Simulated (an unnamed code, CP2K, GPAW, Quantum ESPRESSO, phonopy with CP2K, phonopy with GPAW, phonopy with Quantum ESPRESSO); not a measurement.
# C (Diamond): phonons from several programs

Aim: the phonons of C (Diamond) from the forces of several programs and bases.

Program: the unnamed code. Level of theory: DFT LDA, scalar-relativistic, plane waves, PAW (first level). Results are calculated unless marked as measured.

Experimental background.

“Superconductivity in diamond” (2004, arxiv:cond-mat/0404156) quotes from earlier work for C, cubic diamond (undoped diamond, literature reference value): lattice constant a (cubic lattice parameter, undoped diamond) 3.5664 Å [Literature comparison value quoted in a figure caption; measurement temperature and …].

“Surface Morphology and Microstructure Evolution of Single Crystal Diamond during Different Homoepitaxial Growth Stages” (2021, pmc:8537231) reports for C, diamond cubic, by confocal Raman, 532 nm excitation (HPHT type Ib (001) substrate, 300 K): Raman mode (first-order diamond Raman peak, HPHT substrate (point V)) 1331.19 cm⁻¹ [nitrogen-containing type Ib HPHT substrate, measured on the cross-section; broader line …].

## 1. The structure

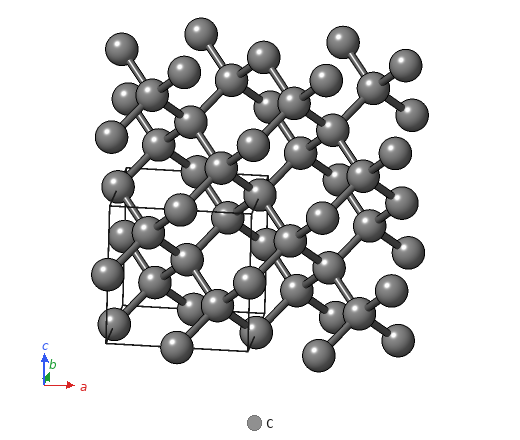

The starting structure, seen slightly off an axis (carbon grey). 2×1×2 cells are drawn. This picture shows the conventional cell, with its axes. Some periodic images of atoms are drawn too.

## 2. A probe with smearing

A cheap run with smearing and empty bands tells whether the crystal has a gap, which sets the smearing width and the k meshes later on.

input.yaml

```yaml
crystal:
  lattice:
    - [-1.78337, 0.0, 1.78337]
    - [0.0, 1.78337, 1.78337]
    - [-1.78337, 1.78337, 0.0]
  atoms:
    - { symbol: C, position: [0.5, 0.5, 0.5] }
    - { symbol: C, position: [0.25, 0.25, 0.25] }
kpoints:
  mp_grid: { grid: [8, 8, 8] }
hamiltonian:
  xc: lda
scf:
  occupations: { method: gaussian, width: 0.1 }
output:
  forces: true
  stress: true
  eigenvalues: true
```

Started as:

```bash
> dft run input.yaml --threads 4 --pin off --max-ram 9216MiB --backend cpu --events-out ev --progress --plain --runs-dir out
```

Numbers of over 12 decimals in the logs are rounded to 6 here.

The log of the run:

```text
Engine: dft, x86_64-unknown-linux-gnu
Pseudopotentials: kind: paw
Pseudopotential: C, paw, valence charge 4, recommended cutoff 420 eV (normal), C.paw
Functional definition: SPW92
  exchange = slater_x
  correlation = pw_c
Crystal: 2 atoms, lattice volume = 11.344 Å³
Basis set: ecut = 420 eV, 229 PW (Γ)
Bands: 8, of which v1, the nominal top of the filled ones, is band 4 counted from 1 (3 counted from 0)
Symmetry: 48 space group operations
Space group: Fd-3m (ITA 227), of the structure as read, at distance tolerance 2.2e-5 Å
k-points: 29 of 512
Non-local potential: C, projectors of the file, l = 0: 2, l = 1: 2, l = 2: 1
PAW form: soft (Blöchl's): semilocal exchange-correlation on the pseudo side does not see the compensation charge
PAW frozen core: C, regenerated for the run's functional, and the local potential with it (the file was generated under x = pbe(κ = 0.804, μ = 0.219515), c = pbe(β = 0.066725))
[...]
E_ewald      = -347.961363
  E_core_change = 0.125665  (= ΣΔE_core)
  E_smearing   = -0.000000  (= −TS)
  E_closure    = 0.000000  (closes the sum)
  Σ components = -485.970505   (vs F -485.970505, Δ=0.00e0)
--- Forces (eV/Å), atoms counted from 1 ---
  atom   1  C     -0.00000000     0.00000000     0.00000000
  atom   2  C     -0.00000000     0.00000000     0.00000000
  max |Σ_I F_I| component: 1.06e-16 eV/Å
--- Stress (GPa, compression-positive) ---
      -13.083437      -0.000000       0.000000
       -0.000000     -13.083437       0.000000
        0.000000       0.000000     -13.083437
  P = ⅓ Tr σ = -13.0834 GPa (-130.834 kbar)
--- Band table (eV; the first three rows and the last of 29) ---
  k-point 0: bands = ["-8.2651", "13.0625", "13.0625", "13.0625", "18.6017", "18.6017", "18.6017", "26.5600"]
  k-point 1: bands = ["-7.8334", "10.6695", "12.4102", "12.4102", "19.4551", "19.4551", "19.9006", "26.8574"]
  k-point 2: bands = ["-6.5509", "6.5226", "11.3165", "11.3165", "20.7859", "20.7859", "21.2435", "27.6114"]
  k-point 28: bands = ["1.2759", "1.2759", "4.6974", "4.6974", "23.5069", "23.5069", "25.3746", "25.3746"]
[key lines of the parts left out:]
SCF converged after 6 iterations
Free energy (F): -485.970505 eV
Fermi energy:    15.113865 eV
```

It took 1.4 s on 4 threads of Intel Xeon Platinum 8375C at 2.90GHz (Ice Lake), shared host; peak memory 0.27 GiB.

Numbers from this step:

* pressure: -13.08 GPa
* gap on the k-mesh: 4.104 eV
* volume per atom: 5.672 Å³

A gap of 4.1 eV opens on this mesh, so the crystal is taken as an insulator; the start stands at -13 GPa.

## 3. Rough relaxation

The start is far from rest, so a first relaxation with loose thresholds takes it most of the way.

input.yaml, as its differences from that of step 2:

```diff
@@ -9,3 +9,3 @@
 kpoints:
-  mp_grid: { grid: [8, 8, 8] }
+  mp_grid: { grid: [10, 10, 10] }
 hamiltonian:
@@ -18 +18,6 @@
   eigenvalues: true
+relax:
+  adjacent_minimum: "off"
+  f_tol: 0.05
+  max_steps: 80
+  cell: { stress_tol: 0.5 }
```

The log of the run:

```text
[...]
Crystal: 2 atoms, lattice volume = 11.344 Å³
Basis set: ecut = 420 eV, 229 PW (Γ)
Bands: 8, of which v1, the nominal top of the filled ones, is band 4 counted from 1 (3 counted from 0)
Symmetry: 48 space group operations
[...]
k-points: 47 of 1000
[...]
SCF iter   1: F=—  HF=-485.971769 eV  |F-HF|=—  |Δ(HF+E_count)|=         —  Δρ=7.12e-3  dr2=1.99e-3  ethr=1.77e-3  ⟨swp⟩=4.6  Hψ=2425  notcnv=0
[...]
SCF iter   6: F=-485.971191 eV  HF=-485.971191 eV  |F-HF|=1.48e-12  |Δ(HF+E_count)|=  4.23e-10  Δρ=5.77e-7  dr2=8.76e-12  ethr=1.24e-11  ⟨swp⟩=1.1  Hψ=1138  notcnv=0
SCF 1 converged in 6 iterations: F = -485.971191 eV  dr2 = 8.76e-12
[...]
SCF converged after 7 iterations
Free energy (F): -485.985268 eV
[...]
Internal energy: -485.985268 eV  (E = F + TS)
E sigma→0 (E₀):  -485.985268 eV
Fermi energy:    15.699569 eV
[...]
--- Stress (GPa, compression-positive) ---
       -0.132479      -0.000000      -0.000000
       -0.000000      -0.132479       0.000000
       -0.000000       0.000000      -0.132479
  P = ⅓ Tr σ = -0.1325 GPa (-1.325 kbar)
--- Band table (eV; the first three rows and the last of 47) ---
[...]
--- Relaxed structure (3 steps of the walk, 3 accepted, 1 SCFs on fresh bases) ---
  F+E_penalty+E_count = -485.98526827 eV   max|allowed force component| = 1.584e-16 eV/Å   (the final SCF, on the basis selected at the relaxed cell)
  cell:  # Å, volume = 11.0164 Å³
    - [-1.766050, 0, 1.766050]
    - [0, 1.766050, 1.766050]
    - [-1.766050, 1.766050, 0]
  atoms:
    - { symbol: C, position: [0.5, 0.5, 0.5] }
    - { symbol: C, position: [0.25, 0.25, 0.25] }
```

Run time: 0.65 s. Hardware: 4 threads; peak memory 0.31 GiB.

Step by step:

| step | energy less that of the first step (eV) | largest force component (eV/Å) | pressure (GPa) | volume (Å³) |
| --- | --- | --- | --- | --- |
| 1 | 0.0000 | 0.0000 | -13.11 | 11.34 |
| 2 | -0.0133 | 0.0000 | -5.08 | 11.14 |
| 3 | -0.0162 | 0.0000 | 0.19 | 11.02 |
| 4* | -0.0141 | 0.0000 | -0.13 | 11.02 |

Relaxation steps marked * repeat the geometry before them on a plane-wave basis chosen anew for their cell, so energy and pressure can jump there.

The run keeps the 48 symmetry operations that it works with, so distortions that break them were not tested.

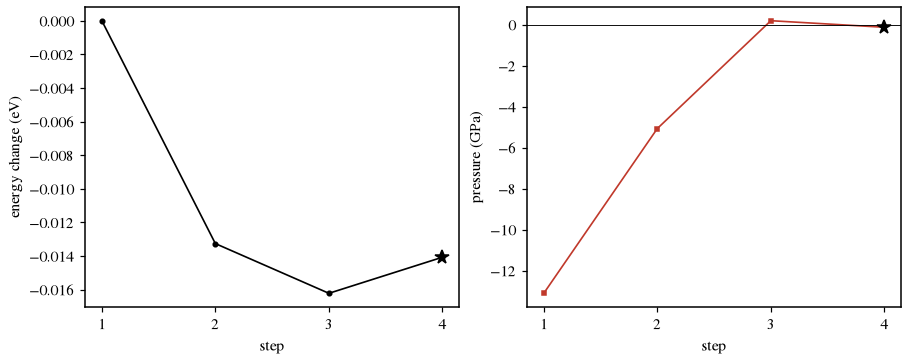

Energy and pressure along the relaxation. Stars mark steps on a basis chosen anew.

| conventional cell, symmetrised | before | after | change |
| --- | --- | --- | --- |
| a (Å) | 3.567 | 3.532 | -1.0 % |
| b (Å) | 3.567 | 3.532 | -1.0 % |
| c (Å) | 3.567 | 3.532 | -1.0 % |
| volume (Å³/atom) | 5.67 | 5.51 | -2.9 % |

The relaxed structure:

```xyz
2
Lattice="-1.7660 0.0000 1.7660 0.0000 1.7660 1.7660 -1.7660 1.7660 0.0000" Properties=species:S:1:pos:R:3 pbc="T T T"
C    -1.7660    1.7660    1.7660
C    -0.8830    0.8830    0.8830
```

Worked out from the results:

| Item | Value |
| --- | --- |
| pressure | -0.1325 GPa |
| gap on the k-mesh | 4.206 eV |
| volume per atom | 5.508 Å³ |

## 4. Relaxation

Harmonic phonons need atoms free of forces, and the cell at zero pressure is wanted, so the reference level first brings cell and atoms to rest.

input.yaml

```yaml
crystal:
  lattice:
    - [-1.766049583, 0.0, 1.766049583]
    - [0.0, 1.766049583, 1.766049583]
    - [-1.766049583, 1.766049583, 0.0]
  atoms:
    - { symbol: C, position: [0.5, 0.5, 0.5] }
    - { symbol: C, position: [0.25, 0.25, 0.25] }
kpoints:
  mp_grid: { grid: [10, 10, 10] }
hamiltonian:
  xc: lda
scf:
  occupations: { method: gaussian, width: 0.02 }
output:
  forces: true
  stress: true
  eigenvalues: true
  write_density: true
  write_potential: true
  elf: true
  volumetric_format: npy
relax:
  adjacent_minimum: "off"
  f_tol: 0.005
  max_steps: 80
  cell: { stress_tol: 0.05 }
```

The log of the run:

```text
[...]
Crystal: 2 atoms, lattice volume = 11.016 Å³
Basis set: ecut = 420 eV, 181 PW (Γ)
Bands: 8, of which v1, the nominal top of the filled ones, is band 4 counted from 1 (3 counted from 0)
Symmetry: 48 space group operations
[...]
k-points: 47 of 1000
[...]
SCF iter   1: F=—  HF=-485.985927 eV  |F-HF|=—  |Δ(HF+E_count)|=         —  Δρ=7.50e-3  dr2=2.30e-3  ethr=1.77e-3  ⟨swp⟩=5.1  Hψ=2460  notcnv=0
[...]
SCF iter   6: F=-485.985268 eV  HF=-485.985268 eV  |F-HF|=5.63e-12  |Δ(HF+E_count)|=   2.81e-9  Δρ=7.17e-7  dr2=1.60e-11  ethr=8.28e-11  ⟨swp⟩=4.0  Hψ=1693  notcnv=0
SCF 1 converged in 6 iterations: F = -485.985268 eV  dr2 = 1.60e-11
[...]
relax step   1: F+E_penalty+E_count = -485.98526827 eV  Δ(F+E_penalty+E_count) = +0.000e0 eV  max|allowed force component| = 2.776e-17 eV/Å  Δτ_max = 0.0000 Å  P = -0.133 GPa  Ω = 11.016 Å³  (6 SCF iters, accepted)
[...]
relax step   2: F+E_penalty+E_count = -485.98528474 eV  Δ(F+E_penalty+E_count) = -1.646e-5 eV  max|allowed force component| = 1.272e-16 eV/Å  Δτ_max = 0.0000 Å  P = -0.051 GPa  Ω = 11.014 Å³  energy of the carried Pulay correction = +1.539e-5 eV  (6 SCF iters, accepted)
[...]
relax step   4: F+E_penalty+E_count = -485.98509095 eV  Δ(F+E_penalty+E_count) = +2.036e-4 eV  max|allowed force component| = 1.966e-16 eV/Å  Δτ_max = 0.0000 Å  P = -0.011 GPa  Ω = 11.013 Å³  stress off target by 1.10e-2 GPa  SCF on the basis re-selected at this cell (its energy is not comparable with the rows above)  (7 SCF iters)
[...]
SCF converged after 7 iterations
Free energy (F): -485.985091 eV
[...]
Internal energy: -485.985091 eV  (E = F + TS)
E sigma→0 (E₀):  -485.985091 eV
Fermi energy:    15.705727 eV
[...]
--- Stress (GPa, compression-positive) ---
       -0.011039      -0.000000       0.000000
       -0.000000      -0.011039       0.000000
        0.000000       0.000000      -0.011039
  P = ⅓ Tr σ = -0.0110 GPa (-0.110 kbar)
--- Band table (eV; the first three rows and the last of 47) ---
[...]
--- Relaxed structure (3 steps of the walk, 3 accepted, 1 SCFs on fresh bases) ---
[...]
cell:  # Å, volume = 11.0133 Å³
    - [-1.765887, 0, 1.765887]
    - [0, 1.765887, 1.765887]
    - [-1.765887, 1.765887, 0]
  atoms:
    - { symbol: C, position: [0.5, 0.5, 0.5] }
    - { symbol: C, position: [0.25, 0.25, 0.25] }
```

Wall time 0.69 s (4 threads); peak memory 0.32 GiB.

Little changed from the start: no atom moved by 0.005 Å and no cell edge by 0.1 %.

Worked out from the results:

| Property | Result |
| --- | --- |
| pressure | -0.01104 GPa |
| gap on the k-mesh | 4.207 eV |
| volume per atom | 5.507 Å³ |

## 5. Tight relaxation

Linear response wants forces and stress near zero, so the relaxation is tightened. Mesh or smearing change with it, which can move the cell a little.

input.yaml, the sections that differ from step 4:

```yaml
crystal:
  lattice:
    - [-1.7658870383, 0.0, 1.7658870383]
    - [0.0, 1.7658870383, 1.7658870383]
    - [-1.7658870383, 1.7658870383, 0.0]
  atoms:
    - { symbol: C, position: [0.5, 0.5, 0.5] }
    - { symbol: C, position: [0.25, 0.25, 0.25] }
kpoints:
  mp_grid: { grid: [12, 12, 12] }
scf:
  occupations: { method: fixed }
relax:
  adjacent_minimum: "off"
  f_tol: 0.001
  max_steps: 60
  cell: { stress_tol: 0.01 }
# hamiltonian, output: as in step 4
```

The log of the run:

```text
[...]
Crystal: 2 atoms, lattice volume = 11.013 Å³
Basis set: ecut = 420 eV, 181 PW (Γ)
Bands: 8, of which v1, the nominal top of the filled ones, is band 4 counted from 1 (3 counted from 0)
Symmetry: 48 space group operations
[...]
k-points: 72 of 1728
[...]
SCF iter   1: F=—  HF=-485.985919 eV  |F-HF|=—  |Δ(HF+E_count)|=         —  Δρ=7.48e-3  dr2=2.29e-3  ethr=1.77e-3  ⟨swp⟩=3.9  Hψ=3397  notcnv=0  defer=118
[...]
SCF iter   6: F=-485.985218 eV  HF=-485.985218 eV  |F-HF|=2.55e-11  |Δ(HF+E_count)|=   1.55e-9  Δρ=6.82e-7  dr2=4.30e-11  ethr=4.83e-11  ⟨swp⟩=5.2  Hψ=3384  notcnv=0
SCF 1 converged in 6 iterations: F = -485.985218 eV  dr2 = 4.30e-11
[...]
relax step   1: F+E_penalty+E_count = -485.98521781 eV  Δ(F+E_penalty+E_count) = +0.000e0 eV  max|allowed force component| = 9.830e-18 eV/Å  Δτ_max = 0.0000 Å  P = -0.021 GPa  Ω = 11.013 Å³  (6 SCF iters, dr2 threshold 1.00e-7 eV, accepted)
[...]
relax step   2: F+E_penalty+E_count = -485.98522026 eV  Δ(F+E_penalty+E_count) = -2.453e-6 eV  max|allowed force component| = 1.781e-16 eV/Å  Δτ_max = 0.0000 Å  P = -0.008 GPa  Ω = 11.013 Å³  energy of the carried Pulay correction = +2.427e-6 eV  (2 SCF iters, dr2 threshold 1.10e-9 eV, accepted)
[...]
relax step   3: F+E_penalty+E_count = -485.98522026 eV  Δ(F+E_penalty+E_count) = -1.082e-10 eV  max|allowed force component| = 1.480e-16 eV/Å  Δτ_max = 0.0000 Å  P = -0.008 GPa  Ω = 11.013 Å³  stress off target by 8.16e-3 GPa  SCF on the basis re-selected at this cell (its energy is not comparable with the rows above)  (3 SCF iters)
basis re-selected at this cell: Δ(F+E_penalty+E_count) = -1.082e-10 eV, ΔP = +0.000 GPa vs the last step (what re-selecting the basis moved, of the pressure what is left beyond the Pulay correction that the steps carried, after the strain that the cell walked since its last selection, with what the two solves' SCF thresholds leave and, on support functions, any second-order correction that the steps lacked; it is no  [...]
SCF converged after 3 iterations
Free energy (F): -485.985220 eV
[...]
Internal energy: -485.985220 eV  (E = F + TS)
E sigma→0 (E₀):  -485.985220 eV
Fermi energy:    13.602861 eV
[...]
--- Stress (GPa, compression-positive) ---
       -0.008159      -0.000000       0.000000
        0.000000      -0.008159      -0.000000
        0.000000      -0.000000      -0.008159
  P = ⅓ Tr σ = -0.0082 GPa (-0.082 kbar)
--- Band table (eV; the first three rows and the last of 72) ---
[...]
--- Relaxed structure (2 steps of the walk, 2 accepted, 1 SCFs on fresh bases) ---
[...]
cell:  # Å, volume = 11.0130 Å³
    - [-1.765871, 0, 1.765871]
    - [0, 1.765871, 1.765871]
    - [-1.765871, 1.765871, 0]
  atoms:
    - { symbol: C, position: [0.500000, 0.500000, 0.500000] }
    - { symbol: C, position: [0.250000, 0.250000, 0.250000] }
```

It took 0.57 s on 4 threads; peak memory 0.33 GiB; 1.5 s of CPU time.

Little changed from the start: no atom moved by 0.005 Å and no cell edge by 0.1 %.

Worked out from the results:

- pressure: -0.008159 GPa
- gap on the k-mesh: 4.197 eV

The pressure is down to 0.008 GPa, small enough for phonons.

## 6. Linear response in the unnamed code

Linear response needs no supercell and no finite shift, so it serves as the reference.

input.yaml

```yaml
crystal:
  lattice:
    - [-1.7658712177, 0.0, 1.7658712177]
    - [0.0, 1.7658712177, 1.7658712177]
    - [-1.7658712177, 1.7658712177, 0.0]
  atoms:
    - { symbol: C, position: [0.5, 0.5, 0.5] }
    - { symbol: C, position: [0.25, 0.25, 0.25] }
kpoints:
  mp_grid: { grid: [12, 12, 12] }
hamiltonian:
  xc: lda
scf:
  occupations: { method: fixed }
output:
  eigenvalues: true
phonons:
  method: dfpt
  qmesh: [2, 2, 2]
  temperatures: { t_max: 1000, t_step: 50 }
  qpath:
    path:
      - [[0.0, 0.0, 0.0], [0.0, 0.5, 0.5], [0.0, 0.625, 0.375]]
      - [[-0.375, 0.375, 0.0], [0.0, 0.0, 0.0], [0.0, 0.5, 0.0], [-0.25, 0.5, 0.25], [0.0, 0.5, 0.5]]
    npoints: 12
  dielectric: false
```

The log of the run:

```text
[...]
Crystal: 2 atoms, lattice volume = 11.013 Å³
Basis set: ecut = 420 eV, 181 PW (Γ), exchange–correlation on 40×40×40 points (8 copies of the dense FFT grid, shifted against one another)
Bands: 8, of which v1, the nominal top of the filled ones, is band 4 counted from 1 (3 counted from 0)
Symmetry: 48 space group operations
k-points: 72 of 1728
[...]
SCF iter   1: F=—  HF=-485.985921 eV  |F-HF|=—  |Δ(HF+E_count)|=         —  Δρ=7.48e-3  dr2=2.29e-3  ethr=1.77e-3  ⟨swp⟩=3.9  Hψ=3397  notcnv=0  defer=118
[...]
SCF iter   7: F=-485.985221 eV  HF=-485.985221 eV  |F-HF|=5.68e-14  |Δ(HF+E_count)|=  2.11e-11  Δρ=5.49e-8  dr2=6.90e-14  ethr=1.00e-12  ⟨swp⟩=6.2  Hψ=2863  notcnv=0
SCF 1 converged in 7 iterations: F = -485.985221 eV  dr2 = 6.90e-14
[...]
NSCF: frozen V_eff on 72 k-points
[...]
DFPT response loops at q = (0, 0, 0) (fractional): preconditioner auto → none (the input reference at scf.mixing.eps_inf says where Resta's filter doesn't serve); β = 0.50; Broyden in place of MSR1
[...]
SCF converged after 7 iterations
Free energy (F): -485.985221 eV
[...]
Internal energy: -485.985221 eV  (E = F + TS)
E sigma→0 (E₀):  -485.985221 eV
Fermi energy:    13.602861 eV
[...]
--- Band table (eV; the first three rows and the last of 72) ---
[...]
--- Phonons (Γ-DFPT): 1 representative perturbation + reference (Σ response iterations 3) ---
  ASR residual: 1.153e-5 → 0.000e0 eV/Å²; symmetrization residual: 4.077e-14 eV/Å²
  ASR residual per site (eV/Å²): 1.15e-5 1.15e-5
  Γ frequencies (cm⁻¹): 0.00 0.00 0.00 1323.41 1323.41 1323.41
--- Phonons (arbitrary-q DFPT): 3 irreducible q on the 2×2×2 mesh ---
  q = [0.0000, 0.0000, 0.0000] (star 1, of the zone-centre solve; hermiticity 1.47e-15, symmetrization 1.04e-15): -0.00 -0.00 -0.00 1323.41 1323.41 1323.41
  q = [0.0000, 0.0000, -0.5000] (star 4, 1 solved perturbation on 476 of 1728 k-point pairs; hermiticity 4.83e-15, symmetrization 2.57e-15): 550.55 550.55 1076.27 1230.83 1230.83 1265.49
  q = [0.0000, -0.5000, -0.5000] (star 3, 2 solved perturbations in 443 linear systems a pass and spin channel, the states on 280 of 1728 k-point pairs; hermiticity 4.41e-15, symmetrization 2.79e-15): 788.41 788.41 1097.32 1097.32 1219.48 1219.48
  sum rule: each row above includes the acoustic sum rule's correction from the zone centre's row sums; it moved no ω² by more than (0.51 cm⁻¹)²
  mesh force constants: q→R imaginary residual 6.92e-18; ASR residual 1.153e-5 → 0.000e0 eV/Å²; symmetrization residual 2.132e-14 eV/Å²
  interpolated dispersion: 74 rows × 6 modes
  density of states and harmonic sums: on the 30×30×30 q-mesh, interpolated from the force constants of a 2×2×2 supercell (no non-analytic term)
  largest difference from the sums on the solved wave vectors: F 1.92e-2 eV, S 5.15e-5 and C_V 3.21e-5 eV/K
  zero-point energy: 0.366356 eV/cell   skipped modes (ω ≤ 0): 3   left out of the sums: 1.85e-5 of the cell's modes: C_V's classical limit lies that fraction below 3 k_B per atom; for a crystal, a wire or a layer, F and S can be off by more, and a phonons.interpolated_qmesh denser along its periods is the remedy for the sampling
```

It took 2.5 s on 4 threads; peak memory 0.46 GiB; 8 s of CPU time.

Worked out from the results:

```yaml
sum_rule_residual_before_enforcement: 1.15e-5 eV/Å²
lowest_frequency_on_the_path: 0 cm⁻¹
share_of_modes_beyond_3i_cm_minus1_on_the_dense_interpolated_mesh: 0
highest_optical_zone_centre_mode_no_lo_to_term: 1323 cm⁻¹
lowest_optical_zone_centre_mode: 1323 cm⁻¹
lowest_mode_on_the_q_mesh_acoustic_ones_at_the_zone_centre_apart: 550.5 cm⁻¹
```

Frequencies (cm⁻¹) at each irreducible wavevector; negative means imaginary. Frequencies by wavevector:

| q (fractions) | star | mode 1 | mode 2 | mode 3 | mode 4 | mode 5 | mode 6 |
| --- | --- | --- | --- | --- | --- | --- | --- |
| 0 0 0 | 1 | 0 | 0 | 0 | 1323 | 1323 | 1323 |
| 0 0 -0.5 | 4 | 550.5 | 550.5 | 1076 | 1231 | 1231 | 1265 |
| 0 -0.5 -0.5 | 3 | 788.4 | 788.4 | 1097 | 1097 | 1219 | 1219 |

No LO-TO term; unit eigenvectors of the mass-weighted matrix. Modes at Γ:

| mode | frequency (cm⁻¹) | symmetry |
| --- | --- | --- |
| 1 | 0.0 | T1u |
| 2 | 0.0 | T1u |
| 3 | 0.0 | T1u |
| 4 | 1323.4 | T2g |
| 5 | 1323.4 | T2g |
| 6 | 1323.4 | T2g |

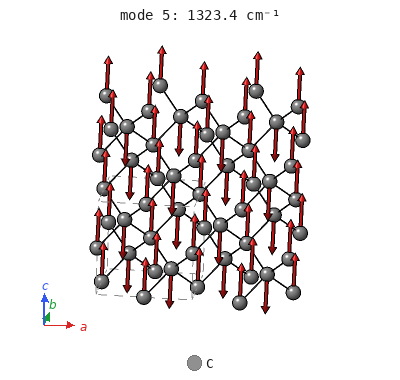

Displacement patterns of mode 5 at Γ; arrows are exaggerated. 2×1×2 conventional cells are drawn. Some periodic images of atoms are drawn too.

The lowest mode on the 2×2×2 mesh, acoustic ones at Γ apart, lies at 551 cm⁻¹.

(Continued in part 2 of 3.)

[Host names and launcher messages were left out of these logs when they were recorded.]

[Logs are printed without paths, hosts, clocks, repeated set-up lines and the standing remarks that a program may print on its own settings, such as how far it seeks lower states.]

[Hosts, paths, dates, database ids (printed as entryN), source tags and the programs' standing remarks are cut or masked in the printed files.]

[This study's Quantum ESPRESSO runs used version 7.5.]
